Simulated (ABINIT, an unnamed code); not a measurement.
# Quasiparticle gap of LiHF2 (C2/m) in ABINIT, part 3 of 3

Wanted: ground state, empty states, screening and self-energy for LiHF2 (C2/m).

ABINIT 10.8.3.22 (patched build); PBEsol and many-body steps on it, plane waves. Known limits of the many-body steps: not at the basis limit; coarse k mesh.

So far. Step 3 (Bands along the symmetry lines): The gap is 8.408 eV, +0.003 eV from the run before at this level. Step 4 (Empty states on the mesh, 4×4×2 mesh, 29 bands): On this mesh the gap is 8.408 eV.

**5. Screening, 4×4×2 mesh, 25 bands, screening to 98 eV**

The RPA dielectric matrix is built and inverted for each q.

This step: RPA screening on PBEsol, plane waves, norm-conserving pseudopotentials.

Input file run.abi:

```
acell 3*1.0 Angstrom
rprim 
  2.547496000000 -1.534899000000 0.000000000000
  2.547496000000 1.534899000000 0.000000000000
  -2.526944000000 -0.000000000000 4.201520000000
ntypat 3
znucl 3 1 9
natom 4
typat 1 2 3 3
xred 
  0.000000000000 0.000000000000 0.000000000000
  0.000000000000 0.000000000000 0.500000000000
  0.209803000000 0.209803000000 0.750702000000
  0.790197000000 0.790197000000 0.249298000000
pp_dirpath "pseudos"
pseudos "Li.upf, H.upf, F.upf"
ecut 36
ngkpt 4 4 2
nshiftk 1
shiftk 0 0 0
kptopt 1
chksymbreak 0
istwfk *1
occopt 1
irdwfk 1
optdriver 3
nband 25
ecuteps 3.6
inclvkb 2
awtr 1
symchi 1
indata_prefix "in"
outdata_prefix "out"
tmpdata_prefix "tmp"
```

Command:

```
$ abinit run.abi > log
```

Numbers of over 12 decimals in the logs are rounded to 6 here.

Output:

```text
.Version 10.8.3.22 of ABINIT. v10.8.2 released Aug 2026.

 Symmetries : space group C2/m (# 12); Bravais mC (1-face-center monocl.)
[... echo of the input left out ...]
== DATASET  1 ==================================================================
-   mpi_nproc: 1, omp_nthreads: -1 (-1 if OMP is not activated)

--- !DatasetInfo
iteration_state: {dtset: 1, }
dimensions: {natom: 4, nkpt: 14, mband: 25, nsppol: 1, nspinor: 1, nspden: 1, mpw: 2327, }
cutoff_energies: {ecut:  36.0, pawecutdg:  -1.0, }
electrons: {nelect:   1.80000000E+01, charge:   0.00000000E+00, occopt:   1.00000000E+00, tsmear:   1.00000000E-02, }

 SCREENING: Calculation of the susceptibility and dielectric matrices

 Based on a program developped by R.W. Godby, V. Olevano, G. Onida, and L. Reining.
 Incorporated in ABINIT by V. Olevano, G.-M. Rignanese, and M. Torrent.
.Using double precision arithmetic ; gwpc =  8

[... cell and pseudopotentials left out ...]
--------------------------------------------------------------------------------

 ==== K-mesh for the wavefunctions ====
 Number of points in the irreducible wedge :    14
[... list of points left out ...]
 Together with  4 symmetry operations and time-reversal symmetry
 yields    32 points in the full Brillouin Zone.

 ==== Q-mesh for the screening function ====
 Number of points in the irreducible wedge :    14
[... list of points left out ...]
 Together with  4 symmetry operations and time-reversal symmetry
 yields    32 points in the full Brillouin Zone.

 setmesh: FFT mesh size selected  =    18x   18x   30
          total number of points  =         9720

 vcoul_init : cutoff-mode = AUXILIARY_FUNCTION
 q-points for optical limit:   1
     1)      0.000010    0.000020    0.000030

- screening: taking advantage of time-reversal symmetry
- Maximum band index for partially occupied states nbvw = 9
- Remaining bands to be divided among processors   nbcw = 16
- Number of bands treated by each node ~16

 Number of electrons calculated from density =   18.0000; Expected =   18.0000
 average of density, n =  0.081179
 r_s =    1.4327
 omega_plasma =   27.4839 [eV]

 calculating chi0 at frequencies [eV] :
  1    0.000000E+00    0.000000E+00
  2    0.000000E+00    2.748392E+01

--------------------------------------------------------------------------------
  q-point number  1        q = ( 0.000000, 0.000000, 0.000000) [r.l.u.]
--------------------------------------------------------------------------------
[... chi0 elements left out ...]
 For q-point:  0.000010 0.000020 0.000030
  dielectric constant =   2.0426
  dielectric constant without local fields =   2.1243

  Average fulfillment of the sum rule on Im[epsilon] for q-point    1 :     24.52  [%]
[... wings left out ...]
  q-point number  2        q = ( 0.250000, 0.000000, 0.000000) [r.l.u.]
--------------------------------------------------------------------------------
[... chi0 elements left out ...]
  Average fulfillment of the sum rule on Im[epsilon] for q-point    2 :     37.73  [%]

 [... 12 further q-points ...]
```

Numbers from this step:

| Item | Value |
| --- | --- |
| ε∞ with local fields, on this mesh, along the program's q direction | 2.043 |
| the same without local fields | 2.124 |
| plasma frequency | 27.48 eV |
| plane waves in the screening matrix | 81 |

Local fields lower ε∞ by 4 %. On a Γ-centred mesh this coarse the value itself is usually too large, while a short band sum pulls it down.

**6. Self-energy, 4×4×2 mesh, 25 bands, screening to 98 eV**

The self-energy is evaluated for the states that the input lists, and the levels follow from it, in one-shot runs by the linearised quasiparticle equation.

This step: G0W0 on PBEsol, plane waves, norm-conserving pseudopotentials.

run.abi: that of step 5 with these lines changed.

```diff
@@ -25,8 +25,17 @@
 irdwfk 1
-optdriver 3
+optdriver 4
 nband 25
+gwcalctyp 0
+ecutsigx 36
+symsigma 1
+nkptgw 2
+kptgw 
+  0.0000000000 0.0000000000 0.5000000000
+  0.0000000000 0.0000000000 0.0000000000
+bdgw 
+  8 11
+  8 11
 ecuteps 3.6
-inclvkb 2
-awtr 1
-symchi 1
+irdscr 1
+ppmodel 1
 indata_prefix "in"
```

Command:

```
$ abinit run.abi > log
```

Output:

```text
.Version 10.8.3.22 of ABINIT. v10.8.2 released Aug 2026.

 Symmetries : space group C2/m (# 12); Bravais mC (1-face-center monocl.)
[... echo of the input left out ...]
== DATASET  1 ==================================================================
-   mpi_nproc: 1, omp_nthreads: -1 (-1 if OMP is not activated)

--- !DatasetInfo
iteration_state: {dtset: 1, }
dimensions: {natom: 4, nkpt: 14, mband: 25, nsppol: 1, nspinor: 1, nspden: 1, mpw: 2327, }
cutoff_energies: {ecut:  36.0, pawecutdg:  -1.0, }
electrons: {nelect:   1.80000000E+01, charge:   0.00000000E+00, occopt:   1.00000000E+00, tsmear:   1.00000000E-02, }

 SIGMA: Calculation of the GW corrections

 Based on a program developped by R.W. Godby, V. Olevano, G. Onida, and L. Reining.
 Incorporated in ABINIT by V. Olevano, G.-M. Rignanese, and M. Torrent.
.Using double precision arithmetic ; gwpc =  8

[... cell and pseudopotentials left out ...]
--------------------------------------------------------------------------------

 ==== K-mesh for the wavefunctions ====
 Number of points in the irreducible wedge :    14
[... list of points left out ...]
 Together with  4 symmetry operations and time-reversal symmetry
 yields    32 points in the full Brillouin Zone.

 ==== Q-mesh for screening function ====
 Number of points in the irreducible wedge :    14
[... list of points left out ...]
 Together with  4 symmetry operations and time-reversal symmetry
 yields    32 points in the full Brillouin Zone.

 vcoul_init : cutoff-mode = AUXILIARY_FUNCTION
 q-points for optical limit:   1
     1)      0.000010    0.000020    0.000030
 setmesh: FFT mesh size selected  =    27x   27x   45
          total number of points  =        32805

 Number of electrons calculated from density =   18.0000; Expected =   18.0000
 average of density, n =  0.081179
 r_s =    1.4327
 omega_plasma =   27.4839 [eV]

 === KS Band Gaps ===
  >>>> For spin  1
   Minimum direct gap =   8.5313 [eV], located at k-point      :   0.0000  0.0000  0.0000
   Fundamental gap    =   8.4081 [eV], Top of valence bands at :   0.0000  0.0000  0.5000
                                       Bottom of conduction at :   0.0000  0.0000  0.0000
 SIGMA fundamental parameters:
 PLASMON POLE MODEL  1
 number of plane-waves for SigmaX                 2327
 number of plane-waves for SigmaC and W             81
 number of plane-waves for wavefunctions          2327
 number of bands                                    25
 number of independent spin polarizations            1
 number of spinorial components                      1
 number of k-points in IBZ                          14
 number of q-points in IBZ                          14
 number of symmetry operations                       4
 number of k-points in BZ                           32
 number of q-points in BZ                           32
 number of frequencies for dSigma/dE                 9
 frequency step for dSigma/dE [eV]                0.25
 number of omega for Sigma on real axis              0
 max omega for Sigma on real axis  [eV]           0.00
 zcut for avoiding poles [eV]                     0.10

 EPSILON^-1 parameters (SCR file):
 dimension of the eps^-1 matrix on file             81
 dimension of the eps^-1 matrix used                81
 number of plane-waves for wavefunctions          2327
 number of bands                                    25
 number of q-points in IBZ                          14
 number of frequencies                               2
 number of real frequencies                          1
 number of imag frequencies                          1

 matrix elements of self-energy operator (all in [eV])

 Perturbative Calculation

--- !SelfEnergy_ee
iteration_state: {dtset: 1, }
kpoint     : [   0.000,    0.000,    0.500, ]
spin       : 1
KS_gap     :    9.591
QP_gap     :   14.271
Delta_QP_KS:    4.680
data: !SigmaeeData |
     Band     E0 <VxcDFT>   SigX SigC(E0)      Z dSigC/dE  Sig(E)    E-E0       E
        8  -2.711 -22.449 -30.373   4.934   0.832  -0.202 -24.936  -2.487  -5.198
        9  -2.601 -22.716 -30.636   4.885   0.833  -0.200 -25.245  -2.529  -5.129
       10   6.990 -10.436  -5.691  -2.349   0.898  -0.113  -8.285   2.151   9.141
       11   9.683 -11.936  -6.668  -2.492   0.892  -0.121  -9.460   2.476  12.158

--- !SelfEnergy_ee
iteration_state: {dtset: 1, }
kpoint     : [   0.000,    0.000,    0.000, ]
spin       : 1
KS_gap     :    8.531
QP_gap     :   12.755
Delta_QP_KS:    4.224
data: !SigmaeeData |
     Band     E0 <VxcDFT>   SigX SigC(E0)      Z dSigC/dE  Sig(E)    E-E0       E
        8  -2.809 -22.503 -30.483   4.888   0.833  -0.201 -25.077  -2.574  -5.384
        9  -2.724 -23.300 -30.563   4.632   0.836  -0.197 -25.498  -2.198  -4.922
       10   5.807 -10.780  -6.129  -2.400   0.900  -0.111  -8.755   2.026   7.833
       11  10.146  -8.563  -3.435  -2.594   0.904  -0.106  -6.272   2.291  12.438

== END DATASET(S) ==============================================================
================================================================================

 -outvars: echo values of variables after computation  --------
           etotal      0.0000000000E+00
            nband          25
             nkpt          14
          spgroup          12
 [... the other variables as echoed above ...]

 Calculation completed.
```

Numbers from this step:

```
G0W0 gap on the points computed              : 12.75 eV
starting gap on the mesh                     : 8.408 eV
k of the valence top                         : 0, 0, 0
k of the conduction bottom                   : 0, 0, 0
Z at the valence top                         : 0.836
Z at the conduction bottom                   : 0.9
least direct G0W0 gap on the computed points : 12.75 eV
```

The gap on the mesh goes from 8.41 eV to 12.75 eV, a correction of +4.35 eV.

Limits: finite bands, cutoff and mesh; coarse k mesh. v1 is the top filled band, c1 the lowest empty one. The levels before and after the correction (eV, zero at the valence-band top of each column):

```
           conduction bottom  valence top
Kohn-Sham               8.41         0.00
     G0W0              12.76         0.00
```

```csv
,level,energy (eV)
Kohn-Sham,Γ v2,-0.209
Kohn-Sham,Γ v1,-0.123
Kohn-Sham,Γ c1,8.408
Kohn-Sham,Γ c2,12.747
G0W0,Γ v2,-0.462
G0W0,Γ v1,0.000
G0W0,Γ c1,12.755
G0W0,Γ c2,17.360
```

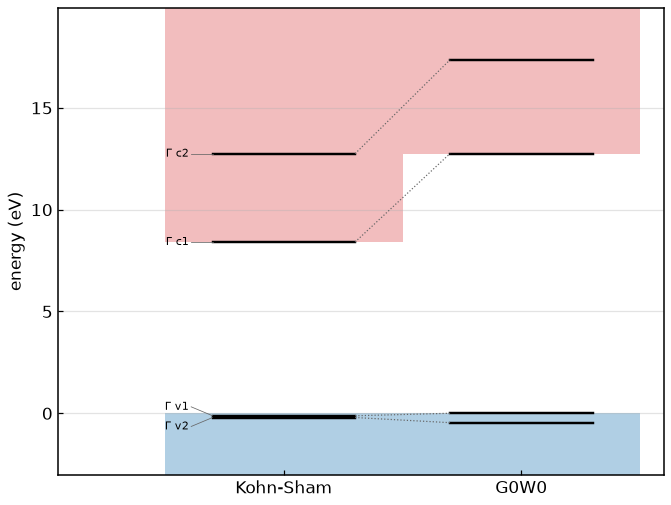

Levels before and after the correction. Shaded: valence and conduction bands.

**8. Results**

```json
{
 "PBEsol gap": "8.40 eV, indirect",
 "G0W0 gap on the mesh": "12.75 eV",
 "GW settings": "4×4×2 mesh, 25 bands, screening to 98 eV, Godby-Needs plasmon pole",
 "known limits": "not at the basis limit; coarse k mesh"
}
```

What this shows: G0W0 moves the gap on the mesh from 8.41 eV to 12.75 eV (+4.35 eV), with Z of 0.84 and 0.90 at the edges. Local fields lower the RPA ε∞ on this mesh from 2.12 to 2.04; a Γ-centred mesh this coarse tends to raise both, most where the direct gap is narrow, while a short band sum lowers them. Only 2 of the mesh's irreducible points were corrected, so a valley elsewhere could overtake. The dearest step here is «ground state». Bands and cutoff are finite, so the gap is not at the basis limit. The miss can reach some tenths of an eV and take either sign; the mesh is an error of its own. In the G0W0 run levels were corrected at 2 k points alone, so a gap called «on the mesh» is the least over those, and an edge elsewhere would be missed. The 4×4×2 mesh is coarse for this cell, which bears on the long-range parts of exchange and screening.

[Paths, hosts, dates, memory and timing lines, banners, echoed tables and standing remarks are left out of the program output.]

[Logs are printed without paths, hosts, clocks, repeated set-up lines and the standing remarks that a program may print on its own settings, such as how far it seeks lower states.]

[Runs of the session that timed out or met a known fault of the program may be left out.]

[Hosts, paths, dates, database ids (printed as entryN), source tags and the programs' standing remarks are cut or masked in the printed files.]

[G0W0 gaps are taken among the corrected bands and points alone; a level outside them can change the order at an edge.]

[Where the unnamed code stands beside ABINIT at settings called matched, ABINIT's density can come from a denser mesh and the files from another edition; pairs whose starting gaps differed by over 0.03 eV were left out, so agreement reads better than it is.]
